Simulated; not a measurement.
# IrC: single-point calculation

- system: IrC (F-43m, 2 atoms in the cell)
- method: DFT, PBE, plane waves, PAW, spin-polarised

The structure was made by a generator, so it may or may not be a known phase. Figures and captions count atoms from 1; the log counts them from 0 in places.

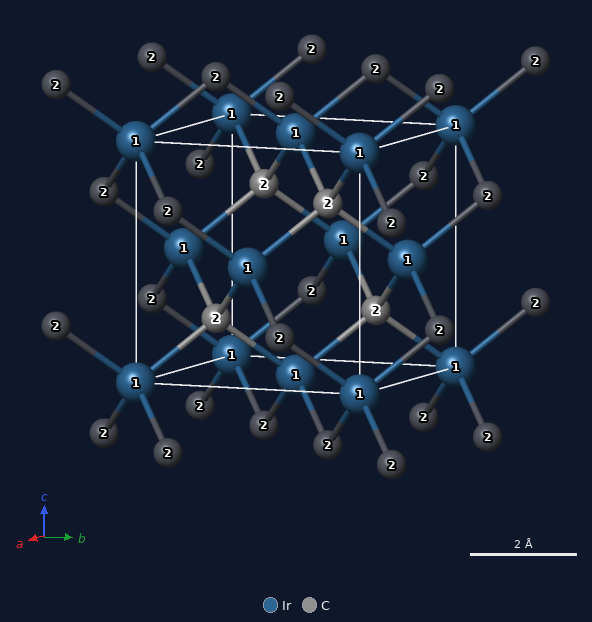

**Figure 1.** The structure as given in the input (ball-and-stick view of the cell 4 times as large as that of the calculation, set on its symmetry axes, seen slightly off an axis; neighbours outside the cell are drawn fainter; atoms are numbered from 1 in the order of the input). Near neighbours in the crystal (not all of them lie inside the picture): Ir has 4 C at 2.00 Å; C has 4 Ir at 2.00 Å.

The input:
```yaml
crystal:
  lattice:
    - [0.0, 2.3104287723, 2.3104287723]
    - [2.3104287723, 0.0, 2.3104287723]
    - [2.3104287723, 2.3104287723, 0.0]
  atoms:
    - { symbol: Ir, position: [0.0, 0.0, 0.0] }
    - { symbol: C, position: [0.25, 0.25, 0.25] }
basis:
  ecutwfc: 420
kpoints:
  mp_grid: { grid: [20, 20, 20] }
hamiltonian:
  xc: pbe
scf:
  occupations: { method: gaussian, width: 0.1 }
  n_extra_bands: 32
output:
  forces: true
  eigenvalues: true
  stress: true
magnetization:
  spin_polarized: true
```

Run as:
```bash
dft run input.yaml --threads 1 --pin off --max-ram 2048MiB --backend cpu --events-out ev --progress --plain --runs-dir out
```

Log:
```
scf.n_extra_bands = 32 over 11 filled bands (N_el = 21.0): the run solves 43 bands
Engine: dft, aarch64-unknown-linux-gnu
Pseudopotentials: kind: paw
Pseudopotential: Ir, paw, valence charge 17, recommended cutoff 420 eV (normal), Ir.paw
Pseudopotential: C, paw, valence charge 4, recommended cutoff 420 eV (normal), C.paw
Functional definition: PBE
  parameter kappa = 0.804
  parameter beta = 0.06672455060314922
  exchange = pbe_x(kappa = kappa, mu = beta*pi^2/3)
  correlation = pbe_c(beta = beta)
Crystal: 2 atoms, lattice volume = 24.667 Å³
Basis set: ecut = 420 eV, 531 PW (Γ), exchange–correlation on 48×48×48 points (8 copies of the dense FFT grid, shifted against one another)
Bands: 43, of which v1, the nominal top of the filled ones, is band 11 counted from 1 (10 counted from 0)
Symmetry: 24 space group operations
Space group: F-43m (ITA 216), of the structure as read, at distance tolerance 2.9e-5 Å
k-points: 256 of 8000 (time reversal used)
Non-local potential: Ir, projectors of the file, l = 0: 3, l = 1: 2, l = 2: 2, l = 3: 1
Non-local potential: C, projectors of the file, l = 0: 2, l = 1: 2, l = 2: 1
PAW form: soft (Blöchl's): semilocal exchange-correlation on the pseudo side does not see the compensation charge
PAW one-centre angular grid: Ir, 590 points (default); XC on 64 Gauss nodes
PAW one-centre angular grid: C, 110 points (default); XC on 64 Gauss nodes
Initial density: superposition of atomic densities (chi_scale 0.1, normalization cell, long waves kept (reshape's long-wave potential 0.00 eV rms))
Initial wavefunctions: pseudopotential atomic-orbital guess
Functional: x = pbe(κ = 0.804, μ = 0.2195149727645171), c = pbe(β = 0.06672455060314922)
SCF iter   1: F=—  HF=-12185.773173 eV  |F-HF|=—  |Δ(HF+E_count)|=         —  Δρ=4.88e-2 (↑4.88e-2 ↓4.88e-2)  dr2=2.39e0  dr2_m=0.00e0  M=0.000 μB ∫|m|=0.000 μB  β_m=0.30  ethr=3.10e-3  ⟨swp⟩=5.0  Hψ=42278  notcnv=0  defer=4819
preconditioner: auto → none  [metal: Δε(μ)=0.011 eV  Ē_g=38.675 eV  σ=0.100 eV  W_gap=0.06  n_scr=8 (ndim 8)  ℏωp=27.0 eV  f_vac=0.000  D(μ)=0.79/eV (n_scr^D=8)  sad-step TF]
SCF iter   2: F=—  HF=-12184.661974 eV  |F-HF|=—  |Δ(HF+E_count)|=    1.11e0  Δρ=4.28e-2 (↑4.15e-2 ↓4.28e-2)  dr2=8.51e-1  dr2_m=2.24e-1  M=1.037 μB ∫|m|=1.037 μB  ethr=3.10e-3  ⟨swp⟩=1.0  Hψ=13060  notcnv=0  defer=6054
Mixer restart at iter 2: flushing history
SCF iter   3: F=—  HF=-12185.317650 eV  |F-HF|=—  |Δ(HF+E_count)|=         —  Δρ=3.96e-2 (↑3.96e-2 ↓3.91e-2)  dr2=7.70e-1  dr2_m=1.58e-1  M=0.159 μB ∫|m|=0.160 μB  β_m=0.30  ethr=3.10e-3  ⟨swp⟩=2.0  Hψ=23543  notcnv=0  defer=11862
SCF iter   4: F=—  HF=-12185.196856 eV  |F-HF|=—  |Δ(HF+E_count)|=   1.21e-1  Δρ=2.75e-2 (↑2.29e-2 ↓2.75e-2)  dr2=1.34e-1  dr2_m=9.06e-2  M=0.110 μB ∫|m|=0.111 μB  β_m=0.36  ethr=3.10e-3  ⟨swp⟩=1.5  Hψ=18973  notcnv=0  defer=12742
SCF iter   5: F=—  HF=-12185.202085 eV  |F-HF|=—  |Δ(HF+E_count)|=   5.23e-3  Δρ=1.67e-2 (↑1.67e-2 ↓1.50e-2)  dr2=3.77e-2  dr2_m=3.93e-2  M=0.076 μB ∫|m|=0.077 μB  β_m=0.50  ethr=6.40e-4  ⟨swp⟩=1.7  Hψ=19558  notcnv=0  defer=13437
SCF iter   6: F=—  HF=-12185.218903 eV  |F-HF|=—  |Δ(HF+E_count)|=   1.68e-2  Δρ=3.93e-3 (↑3.93e-3 ↓3.87e-3)  dr2=9.93e-4  dr2_m=3.01e-3  M=0.022 μB ∫|m|=0.023 μB  β_m=0.58  ethr=1.80e-4  ⟨swp⟩=2.1  Hψ=10405  notcnv=0  defer=13437
Mixer restart at iter 6: flushing history
SCF iter   7: F=—  HF=-12185.220988 eV  |F-HF|=—  |Δ(HF+E_count)|=         —  Δρ=3.42e-4 (↑3.42e-4 ↓3.42e-4)  dr2=5.55e-5  dr2_m=0.00e0  M=0.000 μB ∫|m|=0.000 μB  β_m=0.58  ethr=4.73e-6  ⟨swp⟩=3.9  Hψ=21848  notcnv=0  defer=6301
SCF iter   8: F=—  HF=-12185.220962 eV  |F-HF|=—  |Δ(HF+E_count)|=   2.65e-5  Δρ=1.24e-4 (↑1.24e-4 ↓1.24e-4)  dr2=6.46e-6  dr2_m=0.00e0  M=0.000 μB ∫|m|=0.000 μB  β_m=0.73  ethr=2.64e-7  ⟨swp⟩=1.0  Hψ=13056  notcnv=0  defer=6298
SCF iter   9: F=—  HF=-12185.220960 eV  |F-HF|=—  |Δ(HF+E_count)|=   2.04e-6  Δρ=2.56e-5 (↑2.56e-5 ↓2.56e-5)  dr2=7.84e-7  dr2_m=0.00e0  M=0.000 μB ∫|m|=0.000 μB  β_m=0.57  ethr=3.08e-8  ⟨swp⟩=2.0  Hψ=6967  notcnv=0  defer=6298
SCF iter  10: F=-12185.220960 eV  HF=-12185.220960 eV  |F-HF|=5.20e-8  |Δ(HF+E_count)|=   1.71e-7  Δρ=9.08e-6 (↑9.08e-6 ↓9.08e-6)  dr2=6.70e-8  dr2_m=0.00e0  M=0.000 μB ∫|m|=0.000 μB  ethr=4.76e-10  ⟨swp⟩=8.6  Hψ=70147  notcnv=0
SCF 1 converged in 10 iterations: F = -12185.220960 eV  dr2 = 6.70e-8
  greatest PAW one-centre occupation: 1.000 electrons in one spin orbital (limit 2), on the Ir atom at site 0 (counted from 0), in its partial waves of l = 0
```

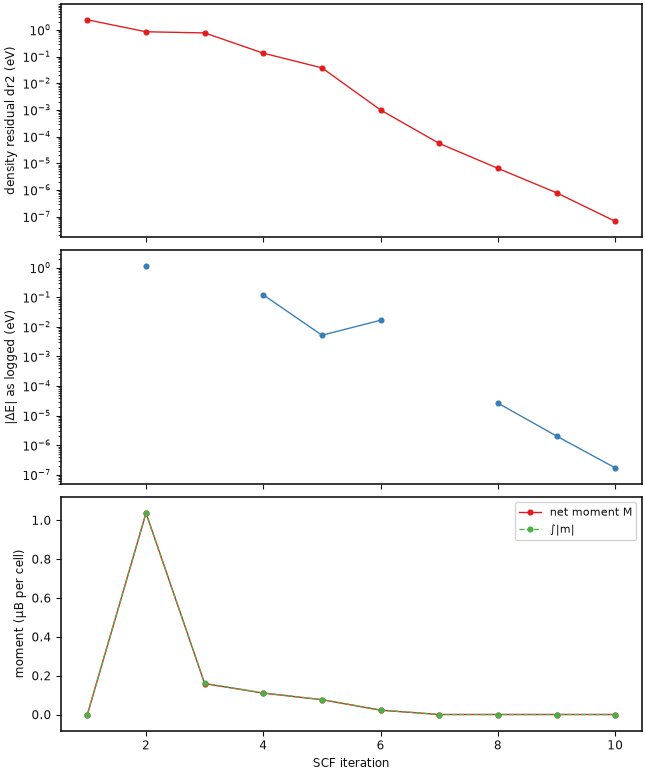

**Figure 2.** Convergence of the self-consistent field: density residual dr2, size of the energy change and magnetic moment against the SCF iteration. The residual falls at every step. The net moment starts and ends at 0.0 μB per cell, with excursions between 0.0 and 1.0 on the way, and ∫|m| falls to zero.

```
SCF converged after 10 iterations
Magnetization: 0.0000 μB (10.5000 up, 10.5000 down)
Absolute magnetization: 0.0000 μB (∫|ρ↑−ρ↓|)
Spin contamination: 0.0000 ħ² per cell (⟨S²⟩ above its minimum at these occupations)
Per-site moments (μB) at R_I (Å): [(0.0, 0.8253671293090956), (0.0, 0.8253671293090956)]
Free energy (F): -12185.220960 eV
Harris-Foulkes:  -12185.220960 eV  (|F-HF|=5.20e-8)
Internal energy: -12185.217418 eV  (E = F + TS)
E sigma→0 (E₀):  -12185.219189 eV
Entropy (-TS):   -0.003541 eV (-1.771 meV/atom)
Fermi energy:    17.143399 eV
--- Per-component energies (eV) ---
  E_band       = -193.192151
  E_kinetic    = 708.961320
  E_local      = -1611.122543  (includes V_loc(G=0)·N_el)
  E_nonlocal   = 100.596441
  E_hartree    = 602.425526
  E_xc         = -314.794852
  E_vxc        = -357.995374  (∫ρ·V_xc dr)
  E_paw        = -9322.510331  (= ΣΔE_a)
  E_vpaw       = -238.476111  (= ΣTr[D̂ρ^β])
  E_aug_tail   = 0.000056  (compensation charges beyond the density's cutoff)
  E_ewald      = -2348.773036
  E_smearing   = -0.003541  (= −TS)
  E_closure    = 0.000000  (closes the sum)
  Σ components = -12185.220960   (vs F -12185.220960, Δ=0.00e0)
--- Forces (eV/Å), atoms counted from 1 ---
  atom   1  Ir    -0.00000000     0.00000000     0.00000000
  atom   2  C      0.00000000     0.00000000     0.00000000
  max |Σ_I F_I| component: 1.99e-16 eV/Å
--- Stress (GPa, compression-positive) ---
       -0.011070       0.000000       0.000000
        0.000000      -0.011070      -0.000000
        0.000000      -0.000000      -0.011070
  P = ⅓ Tr σ = -0.0111 GPa (-0.111 kbar)
--- Band table (eV; the first three rows and the last of 512) ---
  k-point 0 ↑: bands = ["-75.5453", "-32.4285", "-32.4285", "-32.4285", "2.9663", "10.4767", "10.4767", "10.4767", "14.7693", "14.7693", "20.5519", "23.4085", "23.4085", "23.4085", "30.7908", "30.7908", "30.7908", "34.8134", "37.8817", "37.8817", "37.8817", "42.3373", "42.3373", "43.8904", "52.3634", "52.3634", "52.3634", "53.6735", "53.6735", "53.6735", "63.6730", "63.6730", "63.6730", "64.0656", "64.0656", "67.0312", "67.4897", "67.4897", "67.4897", "73.1906", "76.1159", "76.1159", "76.1159"]
  k-point 1 ↑: bands = ["-75.5452", "-32.4315", "-32.4290", "-32.4290", "3.0110", "10.4491", "10.5005", "10.5005", "14.7545", "14.7545", "20.6546", "23.2945", "23.3936", "23.3936", "30.3707", "30.8212", "30.8212", "35.0527", "37.8033", "37.8033", "38.0623", "42.4129", "42.4129", "44.1921", "52.2178", "52.2179", "52.3932", "53.3798", "53.8237", "53.8237", "63.3152", "63.3152", "63.4785", "64.0794", "64.0794", "66.7441", "67.8715", "67.8715", "67.9707", "73.2505", "74.3888", "74.3888", "74.9297"]
  k-point 2 ↑: bands = ["-75.5449", "-32.4402", "-32.4304", "-32.4304", "3.1416", "10.3758", "10.5683", "10.5683", "14.7174", "14.7174", "20.9339", "22.9697", "23.3358", "23.3358", "29.4255", "30.9165", "30.9165", "35.4863", "37.6103", "37.6103", "38.6022", "42.6172", "42.6172", "45.0415", "51.7489", "51.7489", "52.4813", "52.5808", "54.2932", "54.2932", "62.4318", "62.4318", "63.0308", "64.2234", "64.2234", "66.2791", "68.6380", "68.6380", "68.8534", "72.3074", "72.3074", "73.2674", "73.2723"]
  k-point 255 ↓: bands = ["-75.5394", "-32.5180", "-32.5043", "-32.4770", "5.5156", "10.4946", "11.7140", "12.6248", "14.7051", "14.8730", "16.2727", "18.2217", "20.1374", "28.0823", "28.9602", "29.5725", "30.6058", "37.1548", "38.1865", "39.2325", "39.8167", "41.0852", "47.9005", "48.3695", "48.4765", "48.6937", "49.7642", "54.1634", "55.0351", "56.5872", "56.7395", "57.4528", "62.2346", "64.2773", "64.7996", "65.0279", "65.0332", "65.4563", "68.0006", "68.0807", "72.0821", "74.5815", "75.5652"]
```

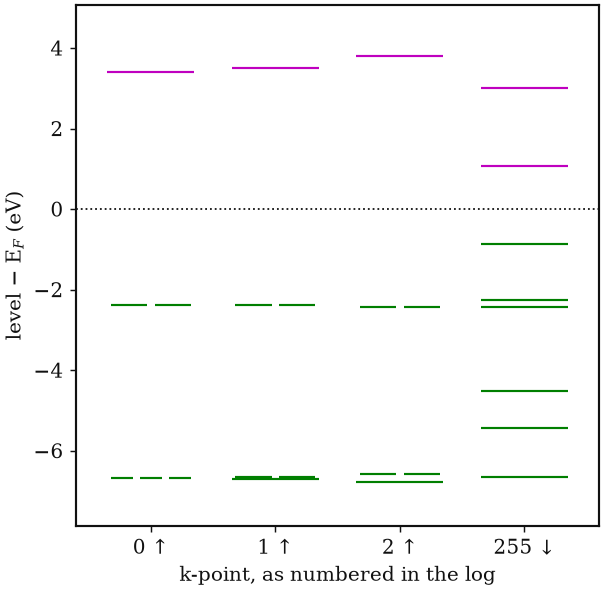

**Figure 3.** Kohn–Sham levels near the Fermi level (dotted) at the few k-points that the log prints; levels within 0.02 eV of each other stand side by side. The system is metallic on the full mesh.

Key numbers:

```json
{"quantity": "outcome", "value": "converged"}
{"quantity": "space group (tolerance 0.01 Å)", "value": "F-43m (216)"}
{"quantity": "electrons treated", "value": "21"}
{"quantity": "free energy", "value": "−12185.2210 eV"}
{"quantity": "Fermi energy", "value": "17.143 eV"}
{"quantity": "gap on the k-point mesh", "value": "none (metallic)"}
{"quantity": "net moment of the cell", "value": "0.00 μB"}
{"quantity": "integrated absolute moment", "value": "0.00 μB"}
{"quantity": "pressure", "value": "−0.01 GPa"}
{"quantity": "largest force (length of the vector)", "value": "under 0.001 eV/Å"}
{"quantity": "hardware", "value": "1 thread of Arm Neoverse V1, 24 GiB of memory available, shared host"}
{"quantity": "wall time", "value": "30 s"}
{"quantity": "peak memory", "value": "0.69 GiB"}
```

Settings chosen away from the usual ones: scf.n_extra_bands set to 32; magnetization set to {"spin_polarized": true}. The program warns: spin is on but no starting moments are given; the state was not tested for a lower one. Spin–orbit coupling is left out, which matters for Ir.
